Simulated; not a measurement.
Sc$_{3}$SiF: single-point calculation (part 1 of 2)

The run: single-point calculation of Sc$_{3}$SiF (P-6m2, 5 atoms in the cell). Method and program: DFT PBE, scalar-relativistic, plane waves, PAW, spin-polarised.

The structure was made by a generator, so it may or may not be a known phase.

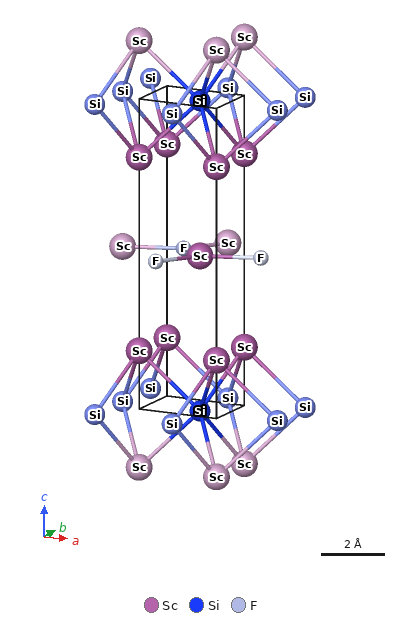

The structure (ball-and-stick view of the cell of the calculation, seen slightly off an axis; neighbours outside the cell are drawn fainter). Near neighbours in the crystal (not all of them lie inside the picture): Sc has 3 Si at 2.77 Å; Sc has 3 F at 2.03 Å; Si has 6 Sc at 2.77 Å; F has 3 Sc at 2.03 Å.

### The input
```yaml
crystal:
  lattice:
    - [3.514592852, 0.0, 0.0]
    - [-1.757296426, 3.0437266938, 0.0]
    - [0.0, 0.0, 10.071635401]
  atoms:
    - { symbol: Sc, position: [0.0, 0.0, 0.8120996886] }
    - { symbol: Sc, position: [0.0, 0.0, 0.1879003114] }
    - { symbol: Sc, position: [0.6666666667, 0.3333333333, 0.5] }
    - { symbol: Si, position: [0.6666666667, 0.3333333333, 0.0] }
    - { symbol: F, position: [0.3333333333, 0.6666666667, 0.5], spin: 1.0 }
basis:
  ecutwfc: 420
kpoints:
  mp_grid: { grid: [6, 6, 2] }
hamiltonian:
  xc: pbe
scf:
  occupations: { method: gaussian, width: 0.1 }
  lower_state_search: "off"
output:
  forces: true
  stress: true
  eigenvalues: true
  populations: true
magnetization:
  spin_polarized: true
```

Run on 1 thread of Intel Xeon @ 2.70GHz, 189 GiB of memory available, shared host.

Launch command:
```bash
dft run input.yaml --threads 1 --pin off --max-ram 2560MiB --backend cpu --events-out ev --progress --plain --runs-dir out
```

### The program's output
```
Engine: dft, x86_64-unknown-linux-gnu
Pseudopotentials: kind: paw
Pseudopotential: Sc, paw, valence charge 11, recommended cutoff 420 eV (normal), Sc.paw
Pseudopotential: Si, paw, valence charge 4, recommended cutoff 420 eV (normal), Si.paw
Pseudopotential: F, paw, valence charge 7, recommended cutoff 420 eV (normal), F.paw
Functional definition: PBE
  parameter kappa = 0.804
  parameter beta = 0.06672455060314922
  exchange = pbe_x(kappa = kappa, mu = beta*pi^2/3)
  correlation = pbe_c(beta = beta)
Crystal: 5 atoms, lattice volume = 107.741 Å³
Basis set: ecut = 420 eV, 2091 PW (Γ), exchange–correlation on 48×48×144 points (8 copies of the dense FFT grid, shifted against one another)
Bands: 28, of which v1, the nominal top of the filled ones, is band 22 counted from 1 (21 counted from 0)
Symmetry: 12 space group operations
Space group: P-6m2 (ITA 187), of the structure as read, at distance tolerance 4.8e-5 Å
Magnetic group: BNS 187.209 (UNI 1439), of the structure as read, at distance tolerance 4.8e-5 Å
k-points: 14 of 72 (time reversal used)
Non-local potential: Sc, projectors of the file, l = 0: 3, l = 1: 2, l = 2: 3, l = 3: 1
Non-local potential: Si, projectors of the file, l = 0: 2, l = 1: 2, l = 2: 2
Non-local potential: F, projectors of the file, l = 0: 2, l = 1: 2, l = 2: 1
PAW form: soft (Blöchl's): semilocal exchange-correlation on the pseudo side does not see the compensation charge
PAW one-centre angular grid: Sc, 590 points (default); XC on 64 Gauss nodes
PAW one-centre angular grid: Si, 110 points (default); XC on 64 Gauss nodes
PAW one-centre angular grid: F, 110 points (default); XC on 64 Gauss nodes
Initial density: superposition of atomic densities (chi_scale 0.1, normalization cell, long waves of neutral atoms (reshape's long-wave potential 3.83 eV rms, cloud 2.27 Å wide))
Starting moments: Σ|m| = 1 μB on 1 of 5 sites
Initial wavefunctions: pseudopotential atomic-orbital guess
Functional: x = pbe(κ = 0.804, μ = 0.2195149727645171), c = pbe(β = 0.06672455060314922)
```

Timing: the PBE single point behind this (5 atoms in its input) took 30 s of wall time on one thread of Intel Xeon at 2.7 GHz. The machine was shared with other jobs. The program was a development build.
